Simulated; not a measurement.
# F_i (void) in SnO2 (P4_2/mnm), charge −1, part 2 of 2

Aim: the structure, spin and electronic states of F_i (void) in SnO2 (P4_2/mnm) with charge −1. The model is a cell of 72 host atoms with 1 F put in.

Plane-wave PAW DFT, r2SCAN; relaxation and single points of a defect supercell at fixed charge in a uniform background.

So far: The structure; Geometry, r2SCAN.

### Step 2. Geometry, r2SCAN (continued)

Level of this step: plane-wave PAW DFT, r2SCAN; relaxation of all atoms of a defect supercell at fixed charge in a uniform background; PAW set soft_1.

The steps of the relaxation:

```csv
step,energy less that of the first step (eV),largest force component (eV/Å)
1,0.0000,5.8537
2,-4.7225,2.6644
3,-6.4698,0.7502
4,-6.7862,0.4962
5,-6.8215,0.0672
6,-6.8249,0.0368
7,-6.8254,0.0584
8,-6.8258,0.0189
9,-6.8258,0.0187
```

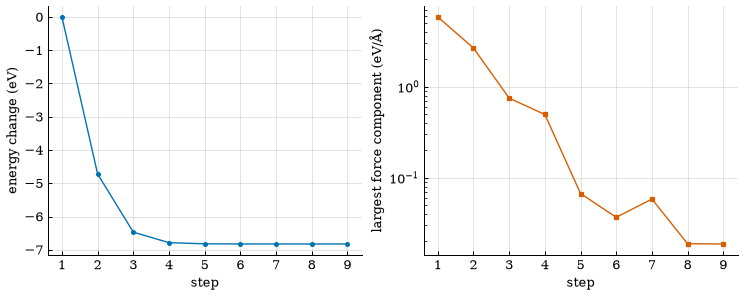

Energy and largest force along the relaxation.

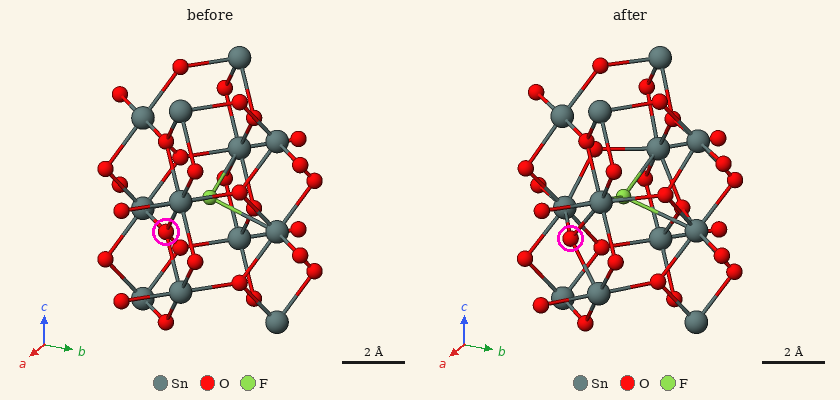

Before and after: the atoms that start within 5 Å of the centre. O17, which moves most, is ringed if it is among them.

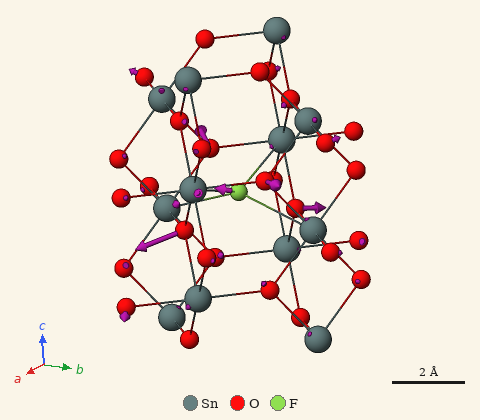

Displacements in the relaxation from the typed sites near the centre, exaggerated, the mean shift taken out; the longest in the cell stands for 0.55 Å.

The atoms that moved most (Å, from the sites as typed, ahead of the random displacement, the mean shift of all atoms taken out):

```csv
atom,dx,dy,dz,length
O17,0.401,-0.352,-0.136,0.551
O52,-0.334,-0.337,0.087,0.483
O15,0.243,0.312,0.061,0.400
O54,-0.215,0.195,-0.034,0.292
F73,0.143,-0.158,0.059,0.221
O10,0.129,0.056,-0.071,0.158
Sn13,-0.104,-0.018,-0.066,0.125
O60,0.032,-0.100,0.053,0.117
```

The largest force component ends at 0.0187 eV/Å, within the tolerance of 0.02 eV/Å. The energy fell by 6.83 eV, counted from the randomly displaced start.

Neighbours of F73 at the end:

```csv
atom,distance (Å)
Sn13,2.241
O17,2.275
Sn14,2.281
O52,2.307
O15,2.323
O54,2.390
Sn49,2.597
Sn32,2.649
```

### Step 3. Single point

Defect states can disperse in a cell of this size, so the energy is taken again at a 2×2×2 shifted mesh, on the relaxed structure. This run also reports how far each state near the gap is spread.

The sampling is now a 2×2×2 shifted mesh.

The input, qm1.point/input.yaml:

```yaml
crystal:
  checkpoint: "../qm1.relax.run"
  host: checkpoint
total_charge: -1
basis:
  ecutwfc: 500
  xc_grid: 2
hamiltonian:
  xc: r2scan
  pseudopotentials: { kind: paw, paw: { folder: soft_1 } }
kpoints:
  mp_grid: { grid: [2, 2, 2], shift: [0.5, 0.5, 0.5] }
scf:
  occupations: { method: fermi_dirac, width: 0.01 }
  max_iter: 60
output:
  forces: true
  eigenvalues: true
  charged_corrections:
    epsilon: [4.6, 4.6, 4.91]
    static_epsilon: [13.48, 13.48, 10.42]
    defect_position: [0.0, 0.25, 0.75]
  eigenstates: { localisation: true }
  populations: true
  band_densities: [{ bands: [v1, v1] }, { bands: [c1, c1] }]
  write_density: true
  write_potential: true
  volumetric_format: npy
checkpoint:
  read: "../qm1.relax.run"
  write: "../qm1.point.run"
  compress: false
  write_wavefunctions: false
  write_every: 100000
```

The run is started by

```sh
> dft run input.yaml --threads 4 --pin off --max-ram 15073MiB --backend cpu --events-out ev --progress --plain --runs-dir out
```

Numbers of over 12 decimals in the logs are rounded to 6 here.

What it wrote:

```text
[...]
crystal.checkpoint: the structure is that of <dir>, a `relax` run, at its step 9: its result, under r2scan at a charge of -1 e; 73 atoms read, 0 with a starting moment; crystal.structure_sha256 for this input is
[...]
Crystal: 73 atoms, lattice volume = 869.415 Å³
Basis set: ecut = 500 eV, 22119 PW (Γ), exchange–correlation on 144×144×144 points (8 copies of the dense FFT grid, shifted against one another)
Bands: 389, of which v1, the nominal top of the filled ones, is band 316 counted from 1 (315 counted from 0)
Symmetry: 1 space group operations
[...]
k-points: 4 of 8 (time reversal used)
[...]
SCF iter   4: F=-173026.697976 eV  HF=-173026.697976 eV  |F-HF|=4.07e-8  |Δ(HF+E_count)|=   2.94e-6  Δρ=4.16e-6  dr2=8.97e-8  dr2_τ=9.31e-9  ethr=1.58e-11  ⟨swp⟩=12.2  Hψ=12631  notcnv=0
SCF 1 converged in 4 iterations: F = -173026.697976 eV  dr2 = 8.97e-8
[...]
SCF converged after 4 iterations
Free energy (F): -173026.697976 eV
[...]
Internal energy: -173026.697976 eV  (E = F + TS)
E sigma→0 (E₀):  -173026.697976 eV
Fermi energy:    10.485291 eV
[...]
--- Forces (eV/Å), atoms counted from 1 ---
  atom   1  Sn    -0.00190982    -0.00346683    -0.00069827
  atom   2  Sn     0.00010342     0.00342575    -0.00271985
  [... 10 atoms left out ...]
  atom  13  Sn     0.01590381     0.00192442     0.00246470
  atom  14  Sn    -0.00002847    -0.00794586    -0.00758406
  atom  15  O      0.00482939    -0.00575204     0.00085727
  [... 1 atom left out ...]
  atom  17  O      0.00160936     0.01170579    -0.00474720
  [... 14 atoms left out ...]
  atom  32  Sn    -0.00409762     0.00010339     0.00033012
  [... 13 atoms left out ...]
  atom  46  O     -0.00334130     0.00312313    -0.00078140
  [... 2 atoms left out ...]
  atom  49  Sn    -0.00229308    -0.00134747    -0.00232759
  [... 2 atoms left out ...]
  atom  52  O      0.00000989     0.00376863     0.01011408
  [... 1 atom left out ...]
  atom  54  O     -0.00095905    -0.00209575     0.00124200
  [... 18 atoms left out ...]
  atom  73  F     -0.01026350     0.00500598    -0.00336027
  max |Σ_I F_I| component: 2.78e-3 eV/Å
[...]
F Makov-Payne    = n/a  (the rows are of the electrons' constant alone; dft place-levels tells what screens the charge)
[...]
--- Band table (eV) ---
[...]
[... further k-points left out ...]
--- Löwdin populations: 73 sites ---
  site symbol       q [e]
     0     Sn     12.1558
     1     Sn     12.1602
  [... 10 atoms left out ...]
    12     Sn     12.1592
    13     Sn     12.1635
    14      O      6.8428
  [... 1 atom left out ...]
    16      O      6.8429
  [... 14 atoms left out ...]
    31     Sn     12.1620
  [... 13 atoms left out ...]
    45      O      6.8611
  [... 2 atoms left out ...]
    48     Sn     12.1639
  [... 2 atoms left out ...]
    51      O      6.8399
  [... 1 atom left out ...]
    53      O      6.8456
  [... 18 atoms left out ...]
    72      F      7.5660
  spilling = 0.005061 (of n_electrons = 632.000000)
--- Band densities, each state counted as filled ---
  window                                       electrons  max residual (eV)  cut levels
  bands: [v1, v1]                               2.000000             3.5e-9           0
  bands: [c1, c1]                               2.000000             2.1e-4           0
```

The job ended after 2.3 min (4 threads of Intel Xeon Platinum 8259CL at 2.50GHz (Skylake/Cascade Lake), shared host; peak memory 7.3 GiB; 8.7 min of CPU time).

Under r2SCAN at a 2×2×2 shifted mesh the largest force component on this structure is 0.02 eV/Å.

States next to the filling edge at the first k-point, on the run's own zero (eigenstates.tsv). The participation number counts the atoms that a state is spread over, of 73; bands count from 0.

```csv
spin,band,energy (eV),occupation,participation,largest share on,share
both,310,8.549,2.00,29.1,O59,0.08
both,311,8.618,2.00,25.4,O72,0.10
both,312,8.675,2.00,18.6,O54,0.15
both,313,8.842,2.00,34.5,O54,0.08
both,314,8.992,2.00,8.0,O52,0.21
both,315,9.084,2.00,4.9,O17,0.39
both,316,11.889,0.00,70.3,Sn31,0.02
both,317,13.390,0.00,48.2,Sn32,0.04
both,318,13.407,0.00,47.8,Sn14,0.04
both,319,13.619,0.00,70.1,Sn49,0.02
both,320,14.109,0.00,60.9,Sn13,0.03
```

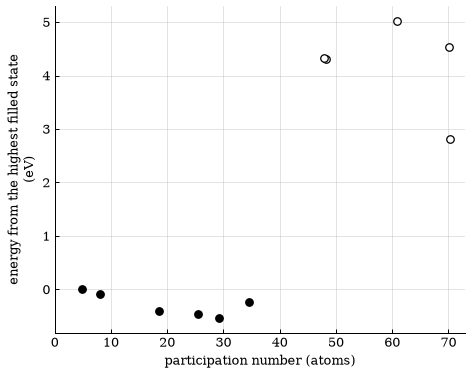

States next to the filling edge at the first k-point: energy against spread. Filled marks are occupied, open marks empty.

Under r2SCAN at the first k-point of a 2×2×2 shifted mesh, the highest filled state is spread over 5 of 73 atoms, and the lowest empty one, 2.81 eV above it, is spread over 70 of 73 atoms.

Löwdin populations of the atoms near the centre, and their excess over far atoms of the same element, which can also hold differences between inequivalent host sites (the log counts sites from 0):

```csv
atom,distance from the centre (Å),electrons,excess
F73,0.21,7.566,-
O54,2.18,6.846,-0.022
O15,2.28,6.843,-0.025
O52,2.36,6.840,-0.028
Sn13,2.38,12.159,0.006
Sn14,2.40,12.163,0.010
O17,2.44,6.843,-0.025
Sn49,2.48,12.164,0.010
```

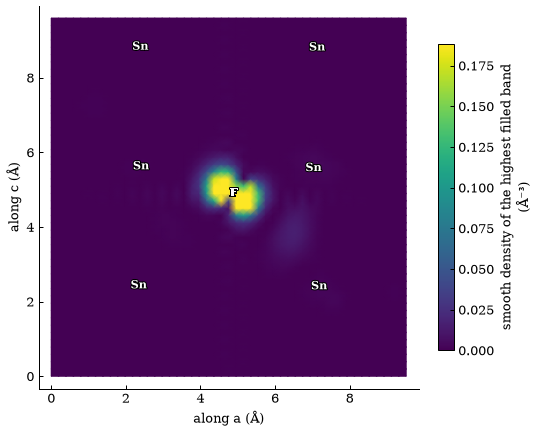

Smooth density of the highest filled band in the ac plane at fractional y = 0.250, through the centre, with atoms of Sn and F within 0.45 Å of it.

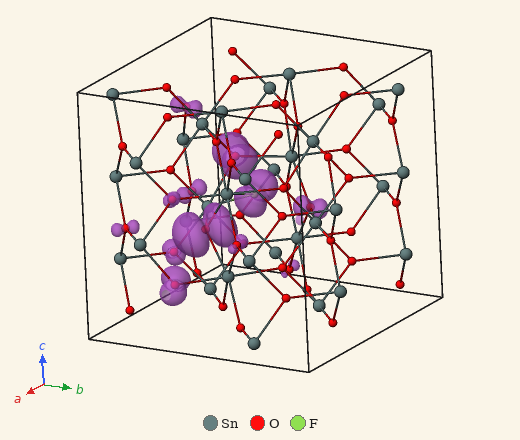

Surface of smooth density of the highest filled band = 0.027 Å⁻³, which holds about 70 % of the integral of its size.

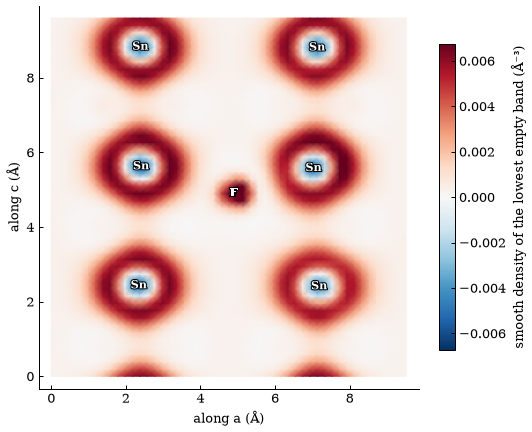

Smooth density of the lowest empty band in the ac plane at fractional y = 0.250, through the centre, with atoms of Sn and F within 0.45 Å of it.

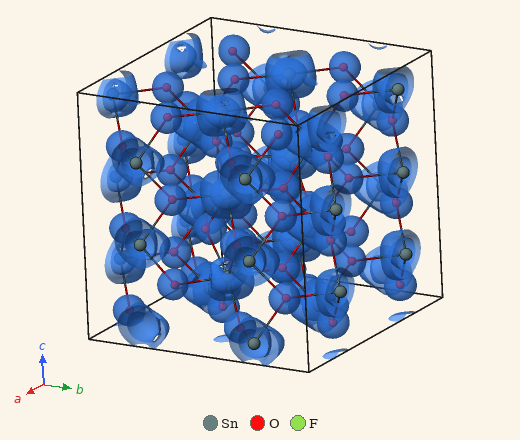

Surface of smooth density of the lowest empty band = 0.0051 Å⁻³, which holds about 50 % of the integral of its size.

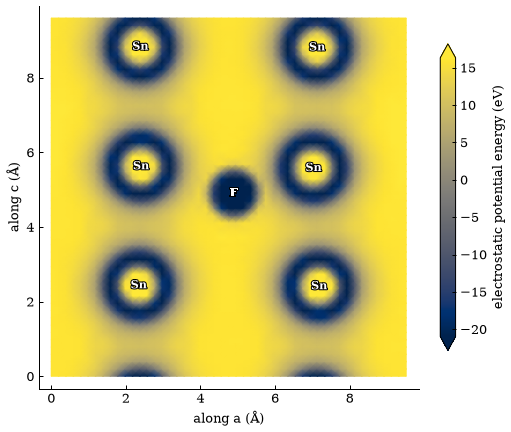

Electrostatic potential energy in the ac plane at fractional y = 0.250, through the centre, with atoms of Sn and F within 0.45 Å of it. With pseudopotentials it is smooth inside the atoms' cores, unlike the true potential.

From the caveats of place-levels on the r2SCAN run of this state at a 2×2×2 shifted mesh, each cut to its opening words:

- charge −1: it parts from the run at its places by a charge that spreads by about 2.7 Å along one vector (1.6 Å or more is wide), by its potential at epsilon [4.6, 4.6, [...]
- charge −1: its displacements don't fall off away from the defect: farther atoms stand 0.041 Å off the host's places

### Step 4. Summary of results

```json
{
 "charge": "−1",
 "total moment": "none, the run has no spin polarisation",
 "energy gained in the first finished relaxation of this state as set up": "6.83 eV, from the start as set up",
 "largest displacement from the places given at the start": "0.55 Å",
 "neighbours of F73": "Sn 2.24, O 2.28, Sn 2.28, O 2.31, O 2.32, O 2.39 Å",
 "highest filled state at the first k-point": "spread over 5 of 73 atoms",
 "lowest empty state at the first k-point": "2.81 eV above it, spread over 70 of 73 atoms"
}
```

**Reading.** At charge −1 the cell relaxes by 6.83 eV from its start (a figure that depends in part on that start) in its first finished relaxation; after the last one (r2SCAN) atoms stand up to 0.55 Å from the places given at the start; at the first k-point the highest filled state is spread over 5 of 73 atoms and the lowest empty one lies 2.81 eV above it. place-levels (r2SCAN) holds charge −1 at 0 μB, and puts (0/−1) at 0.74 eV above the valence top, with a gap of 1.80 eV. The energy fell by 6.826 eV from the randomly displaced start; against the sites as typed, O17 ends farthest off, by 0.55 Å, once the mean shift is taken out. Against a neutral run at the same places, place-levels reads the difference in charge as wide (2.70 Å where it is widest against the cell, wide from 1.65 Å); the carrier so read can be that of either run. What this leaves open: r2SCAN makes the gap too small and tends to spread out bound carriers; spin–orbit coupling, which can matter with heavy atoms, is left out.

[Logs are printed without paths, hosts, clocks, repeated set-up lines and the standing remarks that a program may print on its own settings, such as how far it seeks lower states.]

[Hosts, paths, dates, database ids (printed as entryN), source tags and the programs' standing remarks are cut or masked in the printed files.]

[A defect's name tells the site on which it was built; relaxed atoms can leave that site.]

[For some hosts the program warned that the k-mesh of the response run may be too coarse for force constants and the static dielectric constant; such warnings are not shown here.]
